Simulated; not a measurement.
**Molecular dynamics, with input and output: C$_{2}$H$_{7}$ClGe (part 1 of 2)**

C$_{2}$H$_{7}$ClGe, SMILES ClC[CH2][GeH3], computed with RKS r2SCAN-d3bj/6-31G*.

The geometry comes from this level: PBE0-D4/def2-TZVP. Figures and captions count atoms from 1; the log counts them from 0 in places.

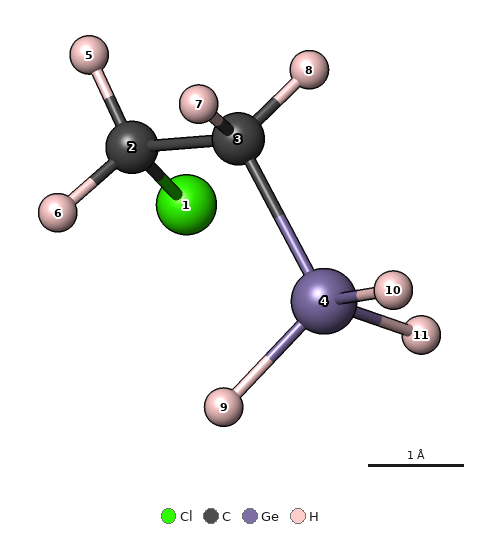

**Figure 1.** The input geometry (ball-and-stick view, seen at a tilt; atoms are numbered from 1 in the order of the input). Sticks mark near contacts. Bond lengths as drawn: C–C 1.51 Å, C–Cl 1.79 Å, C–Ge 1.97 Å, C–H 1.09 Å and Ge–H 1.53 to 1.54 Å.

**Input file**
```yaml
crystal:
  periodic: [false, false, false]
  atoms:
    - {symbol: Cl, position_ang: [-2.111010, -0.026826, -1.067313]}
    - {symbol: C, position_ang: [-0.862370, 1.069536, -0.403201]}
    - {symbol: C, position_ang: [0.502370, 0.424742, -0.380578]}
    - {symbol: Ge, position_ang: [0.609181, -1.223459, 0.691446]}
    - {symbol: H, position_ang: [-0.882714, 1.960492, -1.031337]}
    - {symbol: H, position_ang: [-1.199145, 1.340632, 0.597550]}
    - {symbol: H, position_ang: [1.214071, 1.140920, 0.043176]}
    - {symbol: H, position_ang: [0.835824, 0.203045, -1.397108]}
    - {symbol: H, position_ang: [-0.186987, -1.026968, 1.994345]}
    - {symbol: H, position_ang: [2.085815, -1.481905, 1.042750]}
    - {symbol: H, position_ang: [0.060266, -2.437009, -0.069030]}
basis:
  gaussian: {orbitals: "6-31G*"}
hamiltonian: {xc: {name: r2SCAN}, dispersion: d3bj}
md: {timestep: 0.5 fs, n_steps: 50, ensemble: nvt_langevin, temperature: 1000, initial_velocities: maxwell_boltzmann, friction: 0.01, seed: 935}
```

Hardware: 4 threads of Arm Neoverse V2, 23 GiB of memory available, shared host.

Launch command:
```bash
dft run in.yaml --threads 4 --pin off --events-out ev --progress --plain --max-ram 10444MiB
```

**Output**
```
Warning: the engine holds no damping parameters fitted to this dispersion correction and functional, so the run takes those fitted to r2scan beside the three-body term, which d3bj leaves out (hamiltonian.dispersion, under Limitations)
Functional definition: r2SCAN
  name "r2SCAN"
  cite "Furness, Kaplan, Ning, Perdew & Sun, J. Phys. Chem. Lett. 11, 8208 (2020) doi:10.1021/acs.jpclett.0c02405"
  cite "Furness, Kaplan, Ning, Perdew & Sun, J. Phys. Chem. Lett. 11, 9248 (2020) doi:10.1021/acs.jpclett.0c03077"
  parent r2scan
  parameter k0 = 0.174
  parameter k1 = 0.065
  parameter a1 = 4.9479
  exchange = r2scan_x(k0 = k0, k1 = k1, a1 = a1)
  correlation = r2scan_c
1236 factors; their error is unknown
mean field evaluation 1: about -71213.3612 eV, gradient 4.6e1 eV
mean field evaluation 2: about -71207.1010 eV, gradient 6.6e1 eV
mean field evaluation 4: about -71218.1150 eV, gradient 2.2e0 eV
mean field evaluation 8: about -71218.1335 eV, gradient 5.3e-2 eV
mean field evaluation 16: about -71218.0768 eV, gradient 1.7e-4 eV
mean field -71218.07680086 eV, -2617.2160490852 hartree, gradient 2.2e-5 eV, S^2 0.000000; 0 other end points of the search recorded, 0 dependent functions left out
the calculation of the forces begins
reference -71218.07681154 eV, -2617.2160494780 hartree; 34, 34 occupied and 64, 64 virtual orbitals, 1236 factors
md step     0: t =     0.00 fs  T =   909.1 K  F+E_penalty+E_count = -71218.14644571 eV  E_kin = 1.292600 eV  (28 SCF iters)
these checks for a lower state are left out or cut short: starts, cluster_reference, orbital_swaps, neighbouring_geometries, increment
1236 factors; their error is unknown
mean field -71218.04878645 eV, -2617.2150195748 hartree, gradient 1.8e-5 eV, S^2 0.000000; 0 other end points of the search recorded, 0 dependent functions left out
the calculation of the forces begins
reference -71218.04879714 eV, -2617.2150199677 hartree; 34, 34 occupied and 64, 64 virtual orbitals, 1236 factors
md step     1: t =     0.50 fs  T =   920.8 K  F+E_penalty+E_count = -71218.11851787 eV  E_kin = 1.309274 eV  (30 SCF iters)
[... from here on the SCF iterations and repeated set-up lines of each step are left out, up to the last step ...]
md step     2: t =     1.00 fs  T =   879.2 K  F+E_penalty+E_count = -71218.04210711 eV  E_kin = 1.250053 eV  (30 SCF iters)
md step     3: t =     1.50 fs  T =   836.5 K  F+E_penalty+E_count = -71217.93089636 eV  E_kin = 1.189345 eV  (30 SCF iters)
md step     4: t =     2.00 fs  T =   810.5 K  F+E_penalty+E_count = -71217.80454555 eV  E_kin = 1.152401 eV  (30 SCF iters)
md step     5: t =     2.50 fs  T =   719.5 K  F+E_penalty+E_count = -71217.68190296 eV  E_kin = 1.022980 eV  (30 SCF iters)
md step     6: t =     3.00 fs  T =   650.1 K  F+E_penalty+E_count = -71217.58312713 eV  E_kin = 0.924390 eV  (30 SCF iters)
md step     7: t =     3.50 fs  T =   582.8 K  F+E_penalty+E_count = -71217.51693239 eV  E_kin = 0.828605 eV  (30 SCF iters)
md step     8: t =     4.00 fs  T =   531.7 K  F+E_penalty+E_count = -71217.48031185 eV  E_kin = 0.755997 eV  (30 SCF iters)
md step     9: t =     4.50 fs  T =   540.0 K  F+E_penalty+E_count = -71217.46777942 eV  E_kin = 0.767739 eV  (30 SCF iters)
md step    10: t =     5.00 fs  T =   541.6 K  F+E_penalty+E_count = -71217.46806079 eV  E_kin = 0.770031 eV  (30 SCF iters)
md step    11: t =     5.50 fs  T =   534.8 K  F+E_penalty+E_count = -71217.47005070 eV  E_kin = 0.760481 eV  (30 SCF iters)
md step    12: t =     6.00 fs  T =   547.5 K  F+E_penalty+E_count = -71217.46780926 eV  E_kin = 0.778469 eV  (30 SCF iters)
md step    13: t =     6.50 fs  T =   543.3 K  F+E_penalty+E_count = -71217.45607802 eV  E_kin = 0.772510 eV  (31 SCF iters)
md step    14: t =     7.00 fs  T =   512.5 K  F+E_penalty+E_count = -71217.43292560 eV  E_kin = 0.728694 eV  (30 SCF iters)
md step    15: t =     7.50 fs  T =   478.6 K  F+E_penalty+E_count = -71217.40536939 eV  E_kin = 0.680442 eV  (30 SCF iters)
md step    16: t =     8.00 fs  T =   454.8 K  F+E_penalty+E_count = -71217.38532746 eV  E_kin = 0.646712 eV  (31 SCF iters)
md step    17: t =     8.50 fs  T =   479.0 K  F+E_penalty+E_count = -71217.38349513 eV  E_kin = 0.681046 eV  (30 SCF iters)
md step    18: t =     9.00 fs  T =   505.1 K  F+E_penalty+E_count = -71217.40848383 eV  E_kin = 0.718199 eV  (29 SCF iters)
md step    19: t =     9.50 fs  T =   556.6 K  F+E_penalty+E_count = -71217.45703178 eV  E_kin = 0.791404 eV  (30 SCF iters)
md step    20: t =    10.00 fs  T =   608.4 K  F+E_penalty+E_count = -71217.50914858 eV  E_kin = 0.865034 eV  (30 SCF iters)
md step    21: t =    10.50 fs  T =   627.6 K  F+E_penalty+E_count = -71217.54835550 eV  E_kin = 0.892410 eV  (30 SCF iters)
md step    22: t =    11.00 fs  T =   619.5 K  F+E_penalty+E_count = -71217.56375298 eV  E_kin = 0.880880 eV  (30 SCF iters)
md step    23: t =    11.50 fs  T =   582.0 K  F+E_penalty+E_count = -71217.55960268 eV  E_kin = 0.827554 eV  (30 SCF iters)
md step    24: t =    12.00 fs  T =   608.5 K  F+E_penalty+E_count = -71217.54722603 eV  E_kin = 0.865184 eV  (31 SCF iters)
md step    25: t =    12.50 fs  T =   614.3 K  F+E_penalty+E_count = -71217.53314970 eV  E_kin = 0.873396 eV  (31 SCF iters)
md step    26: t =    13.00 fs  T =   559.4 K  F+E_penalty+E_count = -71217.52469024 eV  E_kin = 0.795457 eV  (30 SCF iters)
md step    27: t =    13.50 fs  T =   544.5 K  F+E_penalty+E_count = -71217.52784450 eV  E_kin = 0.774170 eV  (30 SCF iters)
md step    28: t =    14.00 fs  T =   566.1 K  F+E_penalty+E_count = -71217.53912369 eV  E_kin = 0.804865 eV  (31 SCF iters)
md step    29: t =    14.50 fs  T =   550.0 K  F+E_penalty+E_count = -71217.55943345 eV  E_kin = 0.782092 eV  (31 SCF iters)
md step    30: t =    15.00 fs  T =   565.5 K  F+E_penalty+E_count = -71217.58443273 eV  E_kin = 0.804014 eV  (30 SCF iters)
md step    31: t =    15.50 fs  T =   613.4 K  F+E_penalty+E_count = -71217.60446695 eV  E_kin = 0.872213 eV  (31 SCF iters)
md step    32: t =    16.00 fs  T =   667.9 K  F+E_penalty+E_count = -71217.60957637 eV  E_kin = 0.949716 eV  (30 SCF iters)
md step    33: t =    16.50 fs  T =   674.6 K  F+E_penalty+E_count = -71217.59215677 eV  E_kin = 0.959188 eV  (30 SCF iters)
md step    34: t =    17.00 fs  T =   616.8 K  F+E_penalty+E_count = -71217.55373017 eV  E_kin = 0.876943 eV  (30 SCF iters)
md step    35: t =    17.50 fs  T =   556.2 K  F+E_penalty+E_count = -71217.50096429 eV  E_kin = 0.790895 eV  (30 SCF iters)
md step    36: t =    18.00 fs  T =   501.4 K  F+E_penalty+E_count = -71217.43906091 eV  E_kin = 0.712901 eV  (30 SCF iters)
md step    37: t =    18.50 fs  T =   490.3 K  F+E_penalty+E_count = -71217.36940723 eV  E_kin = 0.697122 eV  (31 SCF iters)
md step    38: t =    19.00 fs  T =   442.1 K  F+E_penalty+E_count = -71217.30552180 eV  E_kin = 0.628572 eV  (30 SCF iters)
md step    39: t =    19.50 fs  T =   433.6 K  F+E_penalty+E_count = -71217.26251671 eV  E_kin = 0.616556 eV  (31 SCF iters)
md step    40: t =    20.00 fs  T =   460.0 K  F+E_penalty+E_count = -71217.25121899 eV  E_kin = 0.654118 eV  (31 SCF iters)
md step    41: t =    20.50 fs  T =   456.6 K  F+E_penalty+E_count = -71217.27803579 eV  E_kin = 0.649210 eV  (30 SCF iters)
md step    42: t =    21.00 fs  T =   458.9 K  F+E_penalty+E_count = -71217.33978112 eV  E_kin = 0.652505 eV  (30 SCF iters)
md step    43: t =    21.50 fs  T =   466.4 K  F+E_penalty+E_count = -71217.41818486 eV  E_kin = 0.663183 eV  (30 SCF iters)
md step    44: t =    22.00 fs  T =   488.7 K  F+E_penalty+E_count = -71217.48087976 eV  E_kin = 0.694901 eV  (30 SCF iters)
md step    45: t =    22.50 fs  T =   585.4 K  F+E_penalty+E_count = -71217.52075026 eV  E_kin = 0.832355 eV  (30 SCF iters)
md step    46: t =    23.00 fs  T =   587.4 K  F+E_penalty+E_count = -71217.53274516 eV  E_kin = 0.835245 eV  (31 SCF iters)
md step    47: t =    23.50 fs  T =   637.6 K  F+E_penalty+E_count = -71217.51584770 eV  E_kin = 0.906607 eV  (30 SCF iters)
md step    48: t =    24.00 fs  T =   576.6 K  F+E_penalty+E_count = -71217.47486767 eV  E_kin = 0.819855 eV  (30 SCF iters)
md step    49: t =    24.50 fs  T =   554.5 K  F+E_penalty+E_count = -71217.41838331 eV  E_kin = 0.788485 eV  (31 SCF iters)
these checks for a lower state are left out or cut short: starts, cluster_reference, orbital_swaps, neighbouring_geometries, increment
1236 factors; their error is unknown
mean field -71217.28664818 eV, -2617.1870115098 hartree, gradient 2.0e-5 eV, S^2 0.000000; 0 other end points of the search recorded, 0 dependent functions left out
the calculation of the forces begins
reference -71217.28665887 eV, -2617.1870119027 hartree; 34, 34 occupied and 64, 64 virtual orbitals, 1236 factors
1236 factors; their error is unknown
mean field evaluation 416: about -71207.6557 eV, gradient 6.1e1 eV
mean field -71217.28664818 eV, -2617.1870115098 hartree, gradient 2.0e-5 eV, S^2 0.000000; 1 other end points of the search recorded, 0 dependent functions left out
the calculation of the forces begins
reference -71217.28665887 eV, -2617.1870119027 hartree; 34, 34 occupied and 64, 64 virtual orbitals, 1236 factors
md step    50: t =    25.00 fs  T =   473.9 K  F+E_penalty+E_count = -71217.35625833 eV  E_kin = 0.673888 eV  (48 SCF iters)
```

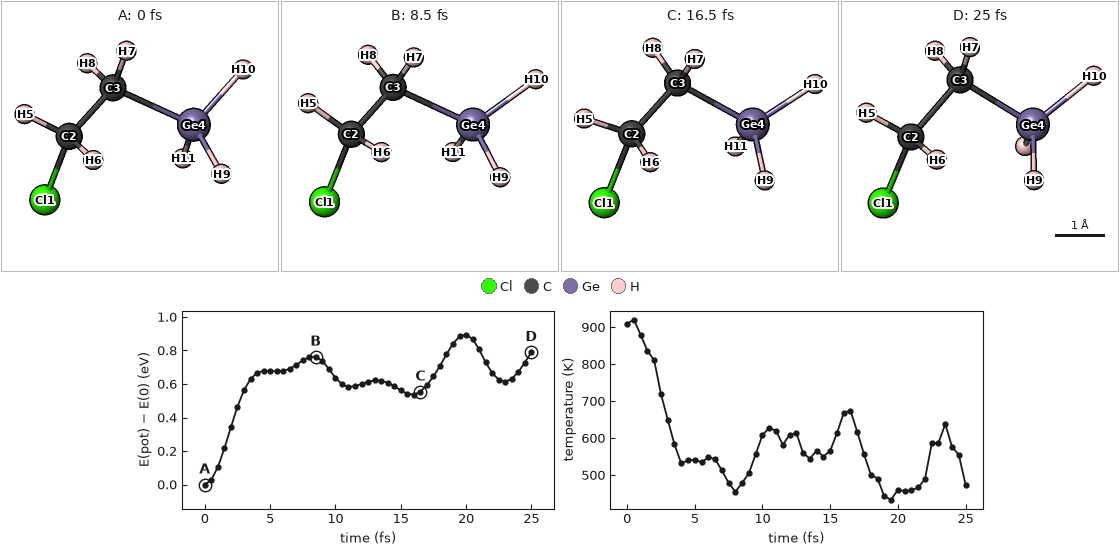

**Figure 2.** Frames of the molecular dynamics (ball-and-stick, seen at a tilt) above the curves, on which the letters mark them. The trajectory kept here has 51 frames over 25 fs. The temperature starts at 909 K, ranges from 434 to 921 K and averages 544 K over the second half. The potential energy ends 0.790 eV above its first value. After an unweighted best fit of the last frame on the first, the root-mean-square displacement is 0.22 Å, and H9 has moved furthest (0.50 Å).

```
Total energy: -71217.35626903 eV, -2617.1895700289 hartree
Atom 0 at    -2.132275    -0.126556    -1.180385 Å, force     0.704803    -0.066289     0.191342 eV/Å
Atom 1 at    -0.913329     0.962466    -0.389300 Å, force     2.131583     0.064972     0.148141 eV/Å
Atom 2 at     0.679312     0.472975    -0.235597 Å, force    -1.869345    -0.034462    -3.482945 eV/Å
Atom 3 at     0.635277    -1.201347     0.671225 Å, force     1.356925    -1.799469    -0.139524 eV/Å
Atom 4 at    -0.915622     1.871497    -0.997777 Å, force    -0.135279     0.059508     0.197703 eV/Å
Atom 5 at    -1.286612     1.150187     0.631806 Å, force     0.061095     0.045796    -0.396286 eV/Å
Atom 6 at     1.188001     1.277307     0.277412 Å, force     0.192068     0.263427     0.319879 eV/Å
Atom 7 at     1.186463     0.307157    -1.287296 Å, force    -1.085739     0.642111     1.816443 eV/Å
Atom 8 at    -0.583460    -0.927392     1.531803 Å, force    -0.193147    -0.560038     0.674806 eV/Å
Atom 9 at     2.059945    -1.467354     1.373903 Å, force    -0.993439     0.213317    -0.069347 eV/Å
Atom 10 at     0.508385    -2.504157    -0.308873 Å, force    -0.169523     1.171127     0.739788 eV/Å
Dipole moment:     0.266099     0.362168     0.127284 e Å
```

**Trajectory as extended XYZ (Å, eV, eV/Å), 19 of the 51 frames kept, from step=0 to step=50**
```
11
Properties=species:S:1:pos:R:3:forces:R:3 step=0 time_fs=0.0 energy=-71218.14645 temperature=909.1
Cl   -2.1110   -0.0268   -1.0673   -0.3446  -0.2933  -0.1882
C    -0.8624    1.0695   -0.4032    0.0921   0.1828   0.1182
C     0.5024    0.4247   -0.3806    0.1222  -0.1054   0.0426
Ge    0.6092   -1.2235    0.6914   -0.0052  -0.0228   0.0071
H    -0.8827    1.9605   -1.0313    0.0196   0.1509  -0.0850
H    -1.1991    1.3406    0.5976   -0.0142   0.0530   0.1460
H     1.2141    1.1409    0.0432    0.0807   0.0967   0.0616
H     0.8358    0.2030   -1.3971    0.0407  -0.0349  -0.1328
H    -0.1870   -1.0270    1.9943   -0.0128  -0.0007   0.0263
H     2.0858   -1.4819    1.0428    0.0295  -0.0050   0.0119
H     0.0603   -2.4370   -0.0690   -0.0080  -0.0213  -0.0078
11
Properties=species:S:1:pos:R:3:forces:R:3 step=3 time_fs=1.5 energy=-71217.93090 temperature=836.5
Cl   -2.1172   -0.0365   -1.0695   -0.1564   0.0319  -0.0599
C    -0.8625    1.0654   -0.4026    0.2370  -1.0913   1.2619
C     0.4922    0.4321   -0.3707    0.8780  -1.0194  -1.6246
Ge    0.6107   -1.2200    0.6885   -0.1060   0.9582   0.4380
H    -0.7987    1.9142   -1.0181   -0.4661   1.4656  -0.8506
H    -1.1324    1.3068    0.6333   -0.3986   0.2257  -0.2612
H     1.1819    1.1216    0.0911    0.3938   0.5792   0.2172
H     0.8722    0.2635   -1.4455   -0.4472   0.0373   1.4736
H    -0.1815   -1.0597    1.9963   -0.1461   0.0588  -0.0068
H     2.0319   -1.4765    1.1040    0.7068  -0.0784   0.0776
H     0.1069   -2.3515   -0.0906   -0.4952  -1.1676  -0.6652
11
Properties=species:S:1:pos:R:3:forces:R:3 step=6 time_fs=3.0 energy=-71217.58313 temperature=650.1
Cl   -2.1247   -0.0460   -1.0720    0.0579   0.2934   0.0563
C    -0.8578    1.0557   -0.4012    0.0458  -0.9528   1.5514
C     0.4829    0.4423   -0.3636    2.0248  -1.3591  -1.9228
Ge    0.6125   -1.2163    0.6855   -0.0554   1.7329   0.8801
H    -0.7200    1.8917   -1.0237   -0.8949   1.5861  -0.7646
H    -1.0698    1.2714    0.6636   -0.7600   0.3940  -0.6571
H     1.1598    1.1224    0.1460    0.2012   0.5140   0.0366
H     0.9005    0.3236   -1.4594   -0.6074  -0.0984   2.0157
H    -0.1819   -1.0904    1.9923   -0.2836   0.1114  -0.0160
H     1.9914   -1.4730    1.1676    1.1247  -0.1246   0.1154
H     0.1406   -2.2839   -0.1184   -0.8531  -2.0968  -1.2950
```

The run behind this (11 atoms in its input) took 1.7 min (wall time) on 4 threads of Arm Neoverse V2. The machine was shared, so the time is rough. The program was a development build.
